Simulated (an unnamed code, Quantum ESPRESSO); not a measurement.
# NaI (Fm-3m): Raman and infrared activity, part 2 of 3

Aim: Raman and infrared lines of NaI (Fm-3m).

Quantum ESPRESSO 8.0 development, patched; DFT LDA, scalar-relativistic, plane waves, PseudoDojo norm-conserving pseudopotentials.

So far. Step 2 (A first look): A gap of 3.3 eV opens on this mesh, so the crystal is taken as an insulator; the start stands at -1.6 GPa. Step 4 (Ground state): The cell stands at 0.001 GPa, close enough for phonons. The relaxed cell has a = 6.262 Å (conventional setting).

## (5) Zone-centre response

At q = 0 one unit cell holds all displacements; symmetry groups them into irreducible representations that are solved one by one. The response to a field gives ε∞ and the Born charges, which polar modes need. Third-order response adds the Raman tensors.

ph.in

```
phonons
&INPUTPH
  prefix = 'x'
  outdir = './tmp'
  fildyn = 'g.dyn'
  tr2_ph = 1.0d-18
  epsil  = .true.
  lraman = .true.
  elop   = .true.
/
0.000000000000 0.000000000000 0.000000000000
```

The run is started by

```console
$ OMP_NUM_THREADS=1 mpirun -n 4 ph.x -nk 4 -in ph.in > ph.out
```

The log of the run:

```text
[banners, grids, parts of the stress and lines that vanish by symmetry left out]
[banner, memory and clock lines left out]
Program PHONON v.8.0dev

     Dynamical matrices for q-points given in input
     (   1q-points):
       N         xq(1)         xq(2)         xq(3)
       1   0.000000000   0.000000000   0.000000000

     ./tmp/x.save/

     IMPORTANT: XC functional enforced from input :
     Exchange-correlation= PW
                           (   1   4   0   0   0   0   0)
     Any further DFT definition will be discarded
     Please, verify this is what you really want

     G-vector sticks info

     Reading collected, re-writing distributed wavefunctions in ./tmp/

     Number and degeneracy of irreps per q-point
       N         xq(1)         xq(2)         xq(3)   N irreps
       1   0.000000000   0.000000000   0.000000000       2
        3   3

     Calculation of q =    0.0000000   0.0000000   0.0000000

     phonons

     bravais-lattice index     =            2
     lattice parameter (alat)  =      11.8340  a.u.
     unit-cell volume          =     414.3221 (a.u.)^3
     number of atoms/cell      =            2
     number of atomic types    =            2
     kinetic-energy cut-off    =      88.0000  Ry
     charge density cut-off    =     352.0000  Ry
     convergence threshold     =      1.0E-18
     beta                      =       0.7000
     number of iterations used =            4
     Exchange-correlation= PW
                           (   1   4   0   0   0   0   0)

     celldm(1)=   11.83403  celldm(2)=    0.00000  celldm(3)=    0.00000
     celldm(4)=    0.00000  celldm(5)=    0.00000  celldm(6)=    0.00000

     crystal axes: (cart. coord. in units of alat)
               a(1) = ( -0.5000  0.0000  0.5000 )
               a(2) = (  0.0000  0.5000  0.5000 )
               a(3) = ( -0.5000  0.5000  0.0000 )

     reciprocal axes: (cart. coord. in units 2 pi/alat)
               b(1) = ( -1.0000 -1.0000  1.0000 )
               b(2) = (  1.0000  1.0000  1.0000 )
               b(3) = ( -1.0000  1.0000 -1.0000 )

     Atoms inside the unit cell:

     Cartesian axes

     site n.  atom      mass           positions (alat units)
        1  Na     22.9898   tau(    1) = (    0.00000    0.00000    0.00000  )
        2  I     126.9045   tau(    2) = (   -0.50000    0.50000    0.50000  )

     Computing dynamical matrix for
                    q = (   0.0000000   0.0000000   0.0000000 )

     49 Sym.Ops. (with q -> -q+G )

     G cutoff = 1248.6718  (  45911 G-vectors)     FFT grid: ( 50, 50, 50)
     number of k points=    29
                       cart. coord. in units 2pi/alat
        k(    1) = (   0.0000000   0.0000000   0.0000000), wk =   0.0039062
        k(    2) = (  -0.1250000   0.1250000  -0.1250000), wk =   0.0312500
        k(    3) = (  -0.2500000   0.2500000  -0.2500000), wk =   0.0312500
        [... further k-points left out ...]

     PseudoPot. # 1 for Na read from file:
     ./pseudo/Na.upf
     Pseudo is Norm-conserving, Zval =  9.0

     PseudoPot. # 2 for I  read from file:
     ./pseudo/I.upf
     Pseudo is Norm-conserving + core correction, Zval =  7.0

     Mode symmetry, O_h (m-3m)  point group:

     Electric field:
     Dielectric constant
     Born effective charges as d Force / d E
     Raman tensor
     Electro-optic tensor

     Atomic displacements:
     There are    2 irreducible representations

     Representation     1      3 modes -  To be done

     Representation     2      3 modes -  To be done

     Alpha used in Ewald sum =   2.8000

     Electric Fields Calculation

     The passes end when |ddv_scf|^2 is under  4.4E-20 (on this mesh; tr2_ph alone asks  1.0E-18)

      iter #   1   av.it.:   6.5
      thresh= 1.000E-02 alpha_mix =  0.700 |ddv_scf|^2 =  7.648E-08

      [... iterations left out ...]
      iter #   7   av.it.:  13.4
      thresh= 2.492E-10 alpha_mix =  0.700 |ddv_scf|^2 =  3.861E-20

     End of electric fields calculation

          Dielectric constant in cartesian axis

          (       3.637185371       0.000000000      -0.000000000 )
          (       0.000000000       3.637185371       0.000000000 )
          (      -0.000000000       0.000000000       3.637185371 )

          Effective charges (d Force / dE) in cartesian axis without acoustic sum rule applied (asr)

           atom    1  Na    Mean Z*:        1.16729
      Ex  (        1.16729       -0.00000       -0.00000 )
      Ey  (       -0.00000        1.16729        0.00000 )
      Ez  (       -0.00000       -0.00000        1.16729 )
           atom    2  I     Mean Z*:       -1.16794
      Ex  (       -1.16794       -0.00000       -0.00000 )
      Ey  (        0.00000       -1.16794        0.00000 )
      Ez  (       -0.00000        0.00000       -1.16794 )

          Effective charges Sum: Mean:       -0.00065
             -0.00065       -0.00000       -0.00000
             -0.00000       -0.00065        0.00000
             -0.00000        0.00000       -0.00065

          Effective charges (d Force / dE) in cartesian axis with asr applied:
           atom    1  Na    Mean Z*:        1.16761
      E*x (        1.16761       -0.00000        0.00000 )
      E*y (       -0.00000        1.16761       -0.00000 )
      E*z (       -0.00000       -0.00000        1.16761 )
           atom    2  I     Mean Z*:       -1.16761
      E*x (       -1.16761        0.00000       -0.00000 )
      E*y (        0.00000       -1.16761        0.00000 )
      E*z (        0.00000        0.00000       -1.16761 )

     Calling punch_plot_e
     Writing on file  drho

     Computing Pc [DH,Drho] |psi>

     Derivative coefficient:  0.001000    Threshold: 1.00E-12
     Message from routine dhdrhopsi:
     some bands at k + dk did not converge to eth_ns: the Raman tensors may be inaccurate, compare with a run at another eth_ns or dek
     Non-scf  u_k: avg # of iterations = 13.2
     Non-scf Du_k: avg # of iterations = 28.4

          Dielectric constant from finite-differences

          (       3.636952724      -0.000000000      -0.000000000 )
          (      -0.000000000       3.636952724       0.000000000 )
          (      -0.000000000       0.000000000       3.636952724 )

              Electro-optic tensor is defined as
            the derivative of the dielectric tensor
              with respect to one electric field
                 units are Rydberg a.u.

            to obtain the static chi^2 multiply by 1/2

            to convert to pm/Volt multiply per 2.7502

          Electro-optic tensor in cartesian axis:

          (       0.000000000       0.000000000      -0.000000000 )
          (      -0.000000000      -0.000000000      -0.000000000 )
          (      -0.000000000       0.000000000       0.000000000 )

          (       0.000000000       0.000000000      -0.000000000 )
          (       0.000000000       0.000000000      -0.000000000 )
          (       0.000000000       0.000000000       0.000000000 )

          (       0.000000000      -0.000000000       0.000000000 )
          (      -0.000000000      -0.000000000       0.000000000 )
          (      -0.000000000      -0.000000000       0.000000000 )

          Electro-optic tensor: contribution #   1

          (      -0.000000000      -0.000000000       0.000000000 )
          (      -0.000000000       0.000000000       0.000000000 )
          (      -0.000000000       0.000000000      -0.000000000 )

          (      -0.000000000      -0.000000000       0.000000000 )
          (      -0.000000000       0.000000000       0.000000000 )
          (      -0.000000000      -0.000000000      -0.000000000 )

          (      -0.000000000       0.000000000      -0.000000000 )
          (       0.000000000       0.000000000      -0.000000000 )
          (      -0.000000000       0.000000000      -0.000000000 )

          Electro-optic tensor: contribution #   2

          (      -0.000000000       0.000000000       0.000000000 )
          (       0.000000000       0.000000000       0.000000000 )
          (      -0.000000000      -0.000000000       0.000000000 )

          (       0.000000000      -0.000000000       0.000000000 )
          (       0.000000000      -0.000000000       0.000000000 )
          (      -0.000000000      -0.000000000      -0.000000000 )

          (       0.000000000       0.000000000      -0.000000000 )
          (       0.000000000       0.000000000       0.000000000 )
          (       0.000000000      -0.000000000       0.000000000 )

     Computing Second order response

      iter #   1   av.it.:   8.9
      thresh= 1.000E-02 alpha_mix =  0.700 |ddv_scf|^2 =  2.259E-07

      [... iterations left out ...]
      iter #   9   av.it.:  13.5
      thresh= 5.335E-11 alpha_mix =  0.700 |ddv_scf|^2 =  3.319E-21

          Raman tensor (au^-1) in cartesian axis

           atom      1
          (      -0.000000000       0.000000000      -0.000000000 )
          (      -0.000000000      -0.000000000       0.000000000 )
          (       0.000000000       0.000000000      -0.000000000 )

          (      -0.000000000      -0.000000000      -0.000000000 )
          (      -0.000000000      -0.000000000      -0.000000000 )
          (       0.000000000       0.000000000       0.000000000 )

          (       0.000000000       0.000000000       0.000000000 )
          (      -0.000000000      -0.000000000       0.000000000 )
          (      -0.000000000       0.000000000      -0.000000000 )

           atom      2
          (       0.000000000       0.000000000      -0.000000000 )
          (      -0.000000000      -0.000000000      -0.000000000 )
          (       0.000000000       0.000000000      -0.000000000 )

          (       0.000000000      -0.000000000      -0.000000000 )
          (      -0.000000000       0.000000000      -0.000000000 )
          (       0.000000000      -0.000000000      -0.000000000 )

          (      -0.000000000       0.000000000      -0.000000000 )
          (      -0.000000000      -0.000000000       0.000000000 )
          (      -0.000000000       0.000000000      -0.000000000 )

     Raman tensor (A^2)

     atom #    1    pol.  1
     -0.152663278170E-21      0.275016650670E-21     -0.213760410862E-21
     -0.417417519833E-21     -0.111931856376E-21      0.173188096184E-21
      0.254650939772E-21      0.356479494258E-21     -0.132297567273E-21
     atom #    1    pol.  2
     -0.437783230730E-21     -0.132297567273E-21     -0.661806050599E-21
     -0.335954676245E-21     -0.234126121759E-21     -0.712004345818E-22
[...]
atom #    1    pol.  3
[...]
atom #    2    pol.  1
[...]
atom #    2    pol.  2
[...]
atom #    2    pol.  3
[...]
-0.657112390666E-22      0.564830263163E-22     -0.218454070795E-21

     Representation #   1 modes #   1   2   3

     Self-consistent Calculation

     The passes end when |ddv_scf|^2 is under  4.4E-20 (on this mesh; tr2_ph alone asks  1.0E-18)

      iter #   1   av.it.:   5.9
      thresh= 1.000E-02 alpha_mix =  0.700 |ddv_scf|^2 =  3.844E-08

      [... iterations left out ...]
      iter #   8   av.it.:  13.6
      thresh= 2.218E-11 alpha_mix =  0.700 |ddv_scf|^2 =  2.165E-21

     End of self-consistent calculation

     Convergence has been achieved

     Representation #   2 modes #   4   5   6

     Self-consistent Calculation

     The passes end when |ddv_scf|^2 is under  4.4E-20 (on this mesh; tr2_ph alone asks  1.0E-18)

      iter #   1   av.it.:   8.0
      thresh= 1.000E-02 alpha_mix =  0.700 |ddv_scf|^2 =  6.006E-07

      [... iterations left out ...]
      iter #   8   av.it.:  13.6
      thresh= 1.866E-10 alpha_mix =  0.700 |ddv_scf|^2 =  8.628E-21

     End of self-consistent calculation

     Convergence has been achieved

     Number of q in the star =    1
     List of q in the star:
          1   0.000000000   0.000000000   0.000000000

          Dielectric constant in cartesian axis

          (       3.637185371       0.000000000      -0.000000000 )
          (       0.000000000       3.637185371       0.000000000 )
          (      -0.000000000       0.000000000       3.637185371 )

          Effective charges (d Force / dE) in cartesian axis without acoustic sum rule applied (asr)

           atom    1  Na    Mean Z*:        1.16729
      Ex  (        1.16729       -0.00000       -0.00000 )
      Ey  (       -0.00000        1.16729        0.00000 )
      Ez  (       -0.00000       -0.00000        1.16729 )
           atom    2  I     Mean Z*:       -1.16794
      Ex  (       -1.16794       -0.00000       -0.00000 )
      Ey  (        0.00000       -1.16794        0.00000 )
      Ez  (       -0.00000        0.00000       -1.16794 )

          Effective charges Sum: Mean:       -0.00065
             -0.00065       -0.00000       -0.00000
             -0.00000       -0.00065        0.00000
             -0.00000        0.00000       -0.00065

          Effective charges (d Force / dE) in cartesian axis with asr applied:
           atom    1  Na    Mean Z*:        1.16761
      E*x (        1.16761       -0.00000        0.00000 )
      E*y (       -0.00000        1.16761       -0.00000 )
      E*z (       -0.00000       -0.00000        1.16761 )
           atom    2  I     Mean Z*:       -1.16761
      E*x (       -1.16761        0.00000       -0.00000 )
      E*y (        0.00000       -1.16761        0.00000 )
      E*z (        0.00000        0.00000       -1.16761 )

     Diagonalizing the dynamical matrix

     q = (    0.000000000   0.000000000   0.000000000 )

 **************************************************************************
     freq (    1) =       0.107566 [THz] =       3.588025 [cm-1]
     freq (    2) =       0.107566 [THz] =       3.588025 [cm-1]
     freq (    3) =       0.107566 [THz] =       3.588025 [cm-1]
     freq (    4) =       3.915321 [THz] =     130.601045 [cm-1]
     freq (    5) =       3.915321 [THz] =     130.601045 [cm-1]
     freq (    6) =       3.915321 [THz] =     130.601045 [cm-1]
 **************************************************************************

     Mode symmetry, O_h (m-3m)  point group:

     freq (   1-   3) =          3.6  [cm-1]   --> T_1u G_15  G_4- I
     freq (   4-   6) =        130.6  [cm-1]   --> T_1u G_15  G_4- I
```

This step gave:

```
miss of the charge sum rule                                       : 6.50e-4 e
largest acoustic frequency at the zone centre before the sum rule : 3.59 cm⁻¹
highest optical zone-centre mode (no LO-TO term)                  : 130.6 cm⁻¹
lowest optical zone-centre mode                                   : 130.6 cm⁻¹
mean high-frequency dielectric constant                           : 3.637
largest Born charge in size (third of the trace)                  : 1.168 e
```

Born charge (rows field, columns displacement), before the sum rule (e), principal values of the symmetric part by kind of site:

```tsv
atom	atoms with these values	low	middle	high	mean
Na1	1	1.17	1.17	1.17	1.17
I2	1	-1.17	-1.17	-1.17	-1.17
```

In full for Na1:

```
1.17 0.00 0.00
0.00 1.17 0.00
0.00 0.00 1.17
```

High-frequency dielectric tensor:

```
3.64 0.00 0.00
0.00 3.64 0.00
0.00 0.00 3.64
```

The acoustic modes at Γ come out as far as 3.6 cm⁻¹ from zero, where they should vanish, a small numerical error; the Born charges miss their sum rule by 6.5e-4 e, which is good.

## (6) Zone-centre analysis

A rigid shift of the crystal must cost nothing, but grids and finite bases break this; the acoustic sum rule is imposed before the matrix is diagonalised again. With Born charges the intensities follow, and the static dielectric tensor.

dynmat.in

```
&INPUT
  fildyn = 'g.dyn'
  asr    = 'simple'
  fileig = 'dynmat.eig'
  lperm  = .true.
/
```

The run is started by

```console
$ dynmat.x -in dynmat.in > dynmat.out
```

The log of the run:

```text
[banner, memory and clock lines left out]
Program DYNMAT v.8.0dev

     Reading Dynamical Matrix from file g.dyn
     ...Force constants read
     ...epsilon and Z* read
     ...Raman cross sections read
     A direction for q was not specified:TO-LO splitting will be absent

     Polarizability (A^3 units)
     multiply by 0.532180 for Clausius-Mossotti correction (not under assume_isolated = 'mt')
        12.884640    0.000000   -0.000000
         0.000000   12.884640    0.000000
        -0.000000    0.000000   12.884640

     IR activities are in (D/A)^2/amu units

# mode   [cm-1]    [THz]      IR
    1      0.00    0.0000    0.0000
    2      0.00    0.0000    0.0000
    3      0.00    0.0000    0.0000
    4    130.33    3.9072    1.6160
    5    130.33    3.9072    1.6160
    6    130.33    3.9072    1.6160

Electronic dielectric permittivity tensor (relative, adimensional)
         3.637185    0.000000   -0.000000
         0.000000    3.637185    0.000000
        -0.000000    0.000000    3.637185

 ... with zone-center polar mode contributions
         6.942149    0.000000    0.000000
         0.000000    6.942149    0.000000
         0.000000    0.000000    6.942149
```

This step gave:

| Quantity | Value |
| --- | --- |
| highest optical zone-centre mode (no LO-TO term) | 130.3 cm⁻¹ |
| lowest optical zone-centre mode | 130.3 cm⁻¹ |
| mean static dielectric constant | 6.942 |

Unit eigenvectors of the mass-weighted matrix after the sum rule; no LO-TO term. The modes at Γ (shares of kinetic energy by element, %):

```tsv
mode	frequency (cm⁻¹)	symmetry	Na %	I %
1	0.0	acoustic	15	85
2	0.0	acoustic	15	85
3	0.0	acoustic	15	85
4	130.3	T1u	85	15
5	130.3	T1u	85	15
6	130.3	T1u	85	15
```

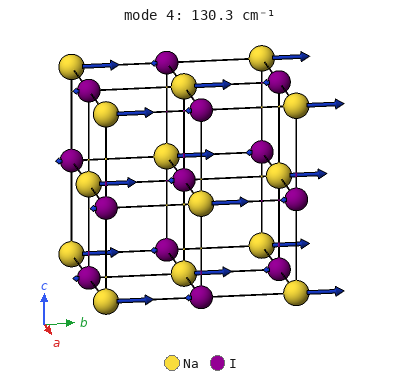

Displacement patterns of mode 4 at Γ; arrows are exaggerated. Some periodic images of atoms are drawn too.

Degenerate modes summed, no LO-TO term. Lines of the infrared spectrum (strongest = 100):

```tsv
position (cm⁻¹)	lines merged	label	IR intensity, relative
130	3	T1u	100
```

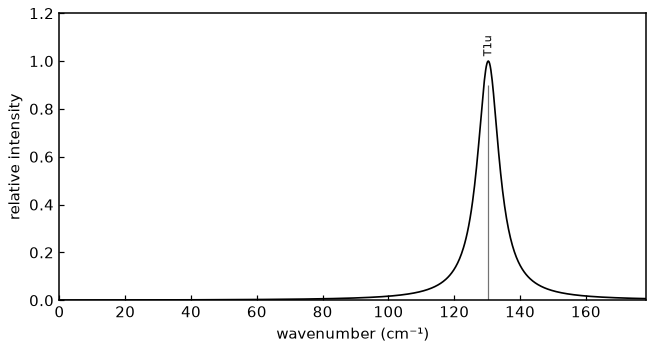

The infrared spectrum, broadened with Lorentzians of width 8 cm⁻¹; bars mark the lines.

Static dielectric tensor (ions relaxed, fixed cell):

```
6.94 0.00 0.00
0.00 6.94 0.00
0.00 0.00 6.94
```

The rule moves no optical mode by more than 0.3 cm⁻¹.

## (7) Sum rules set otherwise (asr crystal)

The rule can be imposed in more than one way; the choices should agree where the raw error is small.

dynmat.in

```
&INPUT
  fildyn = 'g.dyn'
  asr    = 'crystal'
  fileig = 'dynmat.eig'
  lperm  = .true.
/
```

The run is started by

```console
$ dynmat.x -in dynmat.in > dynmat.out
```

The log of the run:

```text
[banner, memory and clock lines left out]
Program DYNMAT v.8.0dev

     Reading Dynamical Matrix from file g.dyn
     ...Force constants read
     ...epsilon and Z* read
     ...Raman cross sections read
     Acoustic Sum Rule: || Z*(ASR) - Z*(orig)|| =    8.000347E-04
     Acoustic Sum Rule: ||dyn(ASR) - dyn(orig)||=    2.178752E-04
     A direction for q was not specified:TO-LO splitting will be absent

     Polarizability (A^3 units)
     multiply by 0.532180 for Clausius-Mossotti correction (not under assume_isolated = 'mt')
        12.884640    0.000000   -0.000000
         0.000000   12.884640    0.000000
        -0.000000    0.000000   12.884640

     IR activities are in (D/A)^2/amu units

# mode   [cm-1]    [THz]      IR
    1     -0.00   -0.0000    0.0000
    2     -0.00   -0.0000    0.0000
    3      0.00    0.0000    0.0000
    4    130.42    3.9100    1.6160
    5    130.42    3.9100    1.6160
    6    130.42    3.9100    1.6160

Electronic dielectric permittivity tensor (relative, adimensional)
         3.637185    0.000000   -0.000000
         0.000000    3.637185    0.000000
        -0.000000    0.000000    3.637185

 ... with zone-center polar mode contributions
         6.937314    0.000000   -0.000000
         0.000000    6.937314    0.000000
        -0.000000    0.000000    6.937314
```

Numbers from this step:

- highest optical zone-centre mode (no LO-TO term): 130.4 cm⁻¹
- lowest optical zone-centre mode: 130.4 cm⁻¹
- mean static dielectric constant: 6.937

Zone-centre frequencies as printed; negative means imaginary. Modes:

```tsv
mode	frequency (cm⁻¹)
1	0
2	0
3	0
4	130.4
5	130.4
6	130.4
```

Against the first rule no mode moves by more than 0.1 cm⁻¹.

(Part 2 of 3 ends here.)

[Host names and launcher messages were left out of these logs when they were recorded.]

[Logs are printed without paths, hosts, clocks, repeated set-up lines and the standing remarks that a program may print on its own settings, such as how far it seeks lower states.]

[Hosts, paths, dates, database ids (printed as entryN), source tags and the programs' standing remarks are cut or masked in the printed files.]
